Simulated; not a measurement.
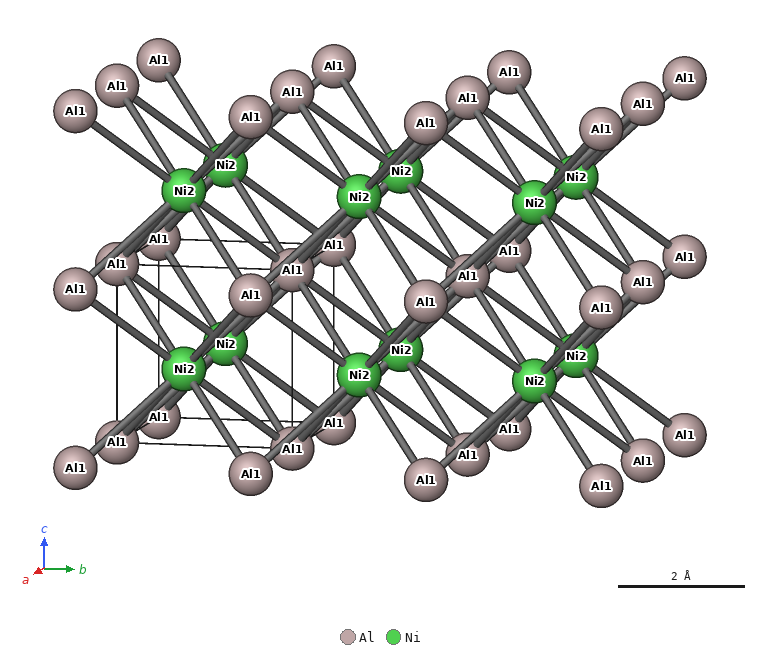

Fig. 1: The input geometry (ball-and-stick view of the cell of the calculation, repeated 2 × 3 × 2, seen slightly off an axis; atoms are numbered from 1 in the order of the input). Near neighbours in the crystal (not all of them lie inside the picture): Al has 8 Ni at 2.48 Å; Ni has 8 Al at 2.48 Å.

Phonon calculation of AlNi

System: AlNi (2 atoms in the cell).
Method: DFT PBEsol, scalar-relativistic, plane waves, PAW, no spin polarisation.

The structure derives from a Materials Project entry. Some settings of this run were made unusual or wrong on purpose. Figures and captions count atoms from 1; the log counts them from 0 in places.

## The input
```yaml
crystal:
  lattice:
    - [2.0240845329, -2.0240834525, 0.0]
    - [2.0240845329, 2.0240834525, 0.0]
    - [0.0, 0.0, 2.8647504702]
  atoms:
    - { symbol: Al, position: [0.0, 0.0, 0.0] }
    - { symbol: Ni, position: [0.5, 0.5, 0.5] }
basis:
  ecutwfc: 420
kpoints:
  mp_grid: { grid: [16, 16, 14] }
hamiltonian:
  xc: pbesol
scf:
  occupations: { method: fermi_dirac, width: 0.15 }
  max_iter: 60
  convergence: { dr2_threshold: 0.01 }
output:
  eigenvalues: true
phonons:
  method: dfpt
```

Hardware: 1 thread of Arm Neoverse V1, 24 GiB of memory available, shared host.

Run as:
```bash
dft run input.yaml --threads 1 --pin off --max-ram 3072MiB --backend cpu --events-out ev --progress --plain --runs-dir out
```

## Log
```
Warning: crystal.lattice, of which some number shows no typed digit to judge by, misses the space group found at crystal.symmetry.tolerance 1.0e-5 by more than rounding, which is why this is a warning: the operation that it misses by the most changes a squared length by the fraction 1.07e-6, and from 1e-6 on that is taken for a strain and not for rounding. The run uses the lattice that is a stretch of the typed one, with no rotation, onto the one that keeps every operation to a double's rounding (on a very oblique basis the stretch itself rounds by more); the deck's lattice vector that moved farthest moved by 7.64e-7 Å. To run the lattice as typed, set crystal.symmetry.tolerance under 1.06e-6, the least fraction by which an operation that the lattice misses changes a squared length (the same key also sets how far an atom may lie from its image, so lowering it can lose operations that the atoms keep only within it), or set crystal.symmetry.detect: false (a key that needs symmetry detection or time reversal refuses this as the deck is read). crystal.lattice made exact, in Å and degrees: [[2.024083992700072, -2.024083992700072, 0.0], [2.024083992700072, 2.024083992700072, 0.0], [0.0, 0.0, 2.8647504702]]. Pasted over the deck's crystal.lattice, beside positions in fractional coordinates, it runs the same cell (given as lengths and angles, that cell in the form's own orientation, a rigid turn of the misfit's size from the one run here, for which a checkpoint.post_process_only pass over this run's state can be refused: where this run relaxes nothing, give such a pass this deck's own crystal.lattice, as typed; behind a relaxation, as crystal.lattice, the state's own cell, identity.cell in its checkpoint.json), and a matrix so pasted ends this notice, except on a very skew basis of the lattice, where the rounding of the pasted numbers themselves can read as a misfit: the cell is then moved again, and that move is told again. The lattice as run is in this notice's lattice.as_run_ang field (Run.prep()["deck_notices"] in Python, the deck_notice line of an events file, deck_notices of dft run --dry-run=json, or deck_notices in record.json in the deck's checkpoint.write directory).
zone centre: on kpoints.mp_grid the ground state, and the responses unless they are solved on pairs of k-points, stand on 584 of the mesh's 3584 k-points, reduced under 8 symmetry operations, with k and −k counted as one. Each operation leaves every solved displacement unchanged or reverses it
Engine: dft, aarch64-unknown-linux-gnu
Pseudopotentials: kind: paw
Pseudopotential: Al, paw, valence charge 3, recommended cutoff 420 eV (normal), Al.paw
Pseudopotential: Ni, paw, valence charge 18, recommended cutoff 420 eV (normal), Ni.paw
Functional definition: PBEsol
  exchange = pbesol_x
  correlation = pbesol_c
Crystal: 2 atoms, lattice volume = 23.473 Å³
Basis set: ecut = 420 eV, 461 PW (Γ), exchange–correlation on 40×40×40 points (8 copies of the dense FFT grid, shifted against one another)
Bands: 15, of which v1, the nominal top of the filled ones, is band 11 counted from 1 (10 counted from 0)
Symmetry: 16 space group operations
k-points: 584 of 3584 (irreducible under 8 space group operations)
Non-local potential: Al, projectors of the file, l = 0: 2, l = 1: 2, l = 2: 1
Non-local potential: Ni, projectors of the file, l = 0: 3, l = 1: 2, l = 2: 3, l = 3: 1
PAW form: soft (Blöchl's): semilocal exchange-correlation on the pseudo side does not see the compensation charge
PAW frozen core: Al, regenerated for the run's functional, and the local potential with it (the file was generated under x = pbe(κ = 0.804, μ = 0.2195149727645171), c = pbe(β = 0.06672455060314922))
PAW frozen core: Ni, regenerated for the run's functional, and the local potential with it (the file was generated under x = pbe(κ = 0.804, μ = 0.2195149727645171), c = pbe(β = 0.06672455060314922))
PAW one-centre angular grid: Al, 110 points (default); XC on 64 Gauss nodes
PAW one-centre angular grid: Ni, 590 points (default); XC on 64 Gauss nodes
Initial density: superposition of atomic densities (neutral atoms: chi_scale 0, normalization atom), corrected by the library's trained network
Initial wavefunctions: pseudopotential atomic-orbital guess
Functional: x = pbesol(κ = 0.804, μ = 0.12345679012345678), c = pbesol(β = 0.046)
SCF iter   1: F=—  HF=-6330.902285 eV  |F-HF|=—  |Δ(HF+E_count)|=         —  Δρ=2.07e-2  dr2=5.99e-2  ethr=1.77e-3  ⟨swp⟩=4.4  Hψ=39348  notcnv=0
preconditioner: auto → none  [metal: Δε(μ)=0.017 eV  Ē_g=9.753 eV  σ=0.150 eV  W_gap=0.03  n_scr=6 (ndim 8)  ℏωp=27.6 eV  f_vac=0.000  D(μ)=0.87/eV (n_scr^D=6)  sad-step TF]
SCF iter   2: F=—  HF=-6330.895404 eV  |F-HF|=—  |Δ(HF+E_count)|=   6.88e-3  Δρ=7.59e-3  dr2=9.29e-3  ethr=2.85e-4  ⟨swp⟩=1.7  Hψ=14101  notcnv=0  defer=3
SCF iter   3: F=—  HF=-6330.894336 eV  |F-HF|=—  |Δ(HF+E_count)|=   1.07e-3  Δρ=1.19e-3  dr2=2.49e-4  ethr=4.42e-5  ⟨swp⟩=1.0  Hψ=8762  notcnv=0  defer=3
iter 4 did not close the SCF: its close was put off for the readings that it lacked (scf_convergence_deferred on its scf_iter line)
SCF iter   4: F=-6330.894307 eV  HF=-6330.894306 eV  |F-HF|=4.80e-7  |Δ(HF+E_count)|=   2.98e-5  Δρ=8.46e-5  dr2=3.63e-7  ethr=1.19e-6  ⟨swp⟩=1.2  Hψ=8938  notcnv=0  defer=3
iter 5 did not close the SCF: its close was put off for the readings that it lacked (scf_convergence_deferred on its scf_iter line)
SCF iter   5: F=-6330.894307 eV  HF=-6330.894307 eV  |F-HF|=6.22e-10  |Δ(HF+E_count)|=   8.63e-7  Δρ=7.48e-6  dr2=7.27e-9  ethr=1.73e-9  ⟨swp⟩=2.0  Hψ=14807  notcnv=0  defer=3
SCF iter   6: F=-6330.894307 eV  HF=-6330.894307 eV  |F-HF|=3.22e-10  |Δ(HF+E_count)|=   1.38e-9  Δρ=1.53e-6  dr2=2.95e-10  ethr=3.46e-11  ⟨swp⟩=5.1  Hψ=44315  notcnv=0
the search or the solves at the SCF's close seem to have found levels that the self-consistency loop had missed (the run counts 2). By its estimate they hold under 1e-12 electrons; where the run keeps them, the occupations were computed again with them
SCF 1 converged in 6 iterations: F = -6330.894307 eV  dr2 = 2.95e-10
  greatest PAW one-centre occupation: 1.001 electrons in one spin orbital (limit 2), on the Ni atom at site 1 (counted from 0), in its partial waves of l = 1
```

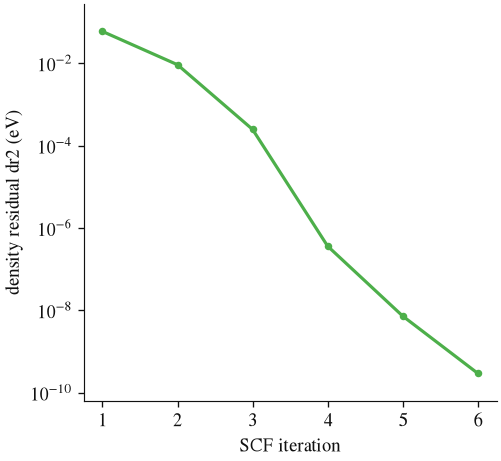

Fig. 2: Convergence of the self-consistent field: density residual dr2 against the SCF iteration. The residual falls at every step.

```
DFPT response loops at Γ: preconditioner auto → Kerker (q_TF=auto, 2.678 Å⁻¹) (partly filled bands, converged f_vac=0.000); β = 1.00, the filter's whole step (`scf.mixing.beta` (0.50) is not read by the response loops under this deck's `scf.mixing.preconditioner`; to damp them name `kerker` or `kerker_dos`, under which they read `scf.mixing.beta`, and type it under 1.00, their step now; both keys bind the ground state too); Broyden in place of MSR1
SCF converged after 6 iterations
Free energy (F): -6330.894307 eV
Harris-Foulkes:  -6330.894307 eV  (|F-HF|=3.22e-10)
Internal energy: -6330.831765 eV  (E = F + TS)
E sigma→0 (E₀):  -6330.863036 eV
Entropy (-TS):   -0.062543 eV (-31.271 meV/atom)
Fermi energy:    14.192089 eV
--- Per-component energies (eV) ---
  E_band       = -332.115767
  E_kinetic    = 312.050812
  E_local      = -4420.054899  (includes V_loc(G=0)·N_el)
  E_nonlocal   = 648.623274
  E_hartree    = 1900.529224
  E_xc         = -125.895207
  E_vxc        = -141.125666  (∫ρ·V_xc dr)
  E_paw        = -2052.700623  (= ΣΔE_a)
  E_vpaw       = -532.669598  (= ΣTr[D̂ρ^β])
  E_aug_tail   = 0.000394  (compensation charges beyond the density's cutoff)
  E_ewald      = -2593.601166
  E_core_change = 0.216428  (= ΣΔE_core)
  E_smearing   = -0.062543  (= −TS)
  E_closure    = 0.000000  (closes the sum)
  Σ components = -6330.894307   (vs F -6330.894307, Δ=0.00e0)
--- Band table (eV; the first three rows and the last of 584) ---
  k-point 0: bands = ["-88.8864", "-49.4342", "-49.4342", "-49.4337", "2.8784", "10.8253", "10.8254", "12.5873", "12.5873", "12.5892", "19.7016", "19.7302", "19.7302", "22.3410", "22.3471"]
  k-point 1: bands = ["-88.8864", "-49.4349", "-49.4341", "-49.4341", "2.9735", "10.8185", "10.8481", "12.5451", "12.5451", "12.5938", "18.7204", "19.8560", "19.8560", "22.3506", "23.2293"]
  k-point 2: bands = ["-88.8861", "-49.4384", "-49.4338", "-49.4338", "3.2577", "10.7736", "10.9128", "12.4313", "12.4313", "12.6064", "17.1152", "20.2211", "20.2211", "22.3608", "24.5124"]
  k-point 583: bands = ["-88.8817", "-49.4548", "-49.4548", "-49.4541", "9.9641", "9.9646", "9.9646", "13.1613", "13.1626", "16.0998", "16.1011", "16.1011", "18.0459", "18.7268", "18.7268"]
--- Phonons (Γ-DFPT): 4 representative perturbations + reference, on 584 of 3584 k-points (Σ response iterations 10) ---
  k mesh reduced under 8 symmetry operations, with k and −k counted as one. Each operation leaves every solved displacement unchanged or reverses it
  ASR residual: 1.442e-3 → 0.000e0 eV/Å²; symmetrization residual: 3.121e-8 eV/Å²
  ASR residual per site (eV/Å²): 1.93e-4 1.44e-3
  Γ frequencies (cm⁻¹): 0.00 0.00 0.00 302.00 302.00 302.09
  non-analytic LO–TO correction: not included (Born effective charges unavailable; polar crystals: no LO–TO splitting at Γ)
```

## What the run reported

- outcome: converged
- space group (tolerance 0.01 Å): Pm-3m (221)
- electrons treated: 21
- free energy: −6330.8943 eV
- Fermi energy: 14.192 eV
- gap on the k-point mesh: none (metallic)
- wall time: 74 s
- peak memory: 0.85 GiB

## What went wrong

Some settings of this run were drawn to be unusual or wrong. It converged; results that depend on the unusual settings are not reference values. Results for this metal are sensitive to the k-point mesh. The program warns: the structure was made exactly symmetric.
